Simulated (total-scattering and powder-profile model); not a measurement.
# Peak widths in the powder pattern of CoCu₂SiS₄: size and strain

CoCu₂SiS₄ (space group I4̄2m, No. 121), with a = 5.264 Å and c = 10.316 Å. The lines were simulated for Co Kα₁ and Kα₂ radiation with everything equal but the crystallites: large ones, ones of 50 nm and 8 nm, and ones with a microstrain of 0.4 %. The left panel shows the shape that the simulation gives one line, without its neighbours; the right one shows the widths of all lines. All widths are those of the Kα₁ line alone; the Kα₂ line beside it widens the peak that is measured.

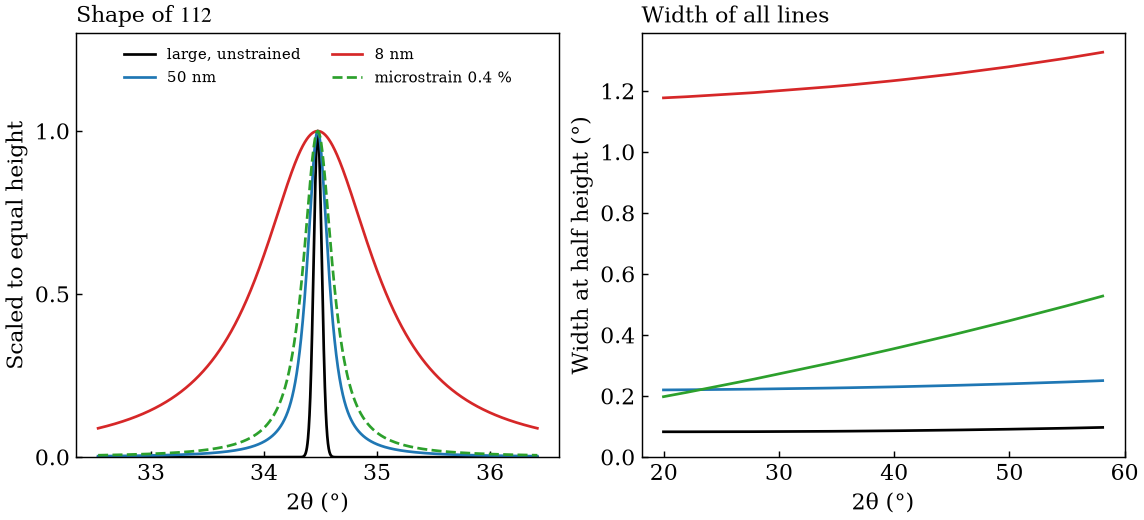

(112) at 34.5° is 0.085° wide for large, unstrained crystallites, which is the instrument's share, and 1.214° for crystallites of 8 nm. Scherrer's formula D = 0.9λ/(β cos θ), with the difference of 1.129° as β, gives 8.6 nm, close to the 8 nm put in. Microstrain, a spread of the lattice constants, broadens lines by 4ε tan θ and so acts most at high angles (0.198° to 0.528° wide over this range at 0.4 %), while the size broadens them by 1/cos θ, nearly evenly at low angles. That difference tells the two apart.
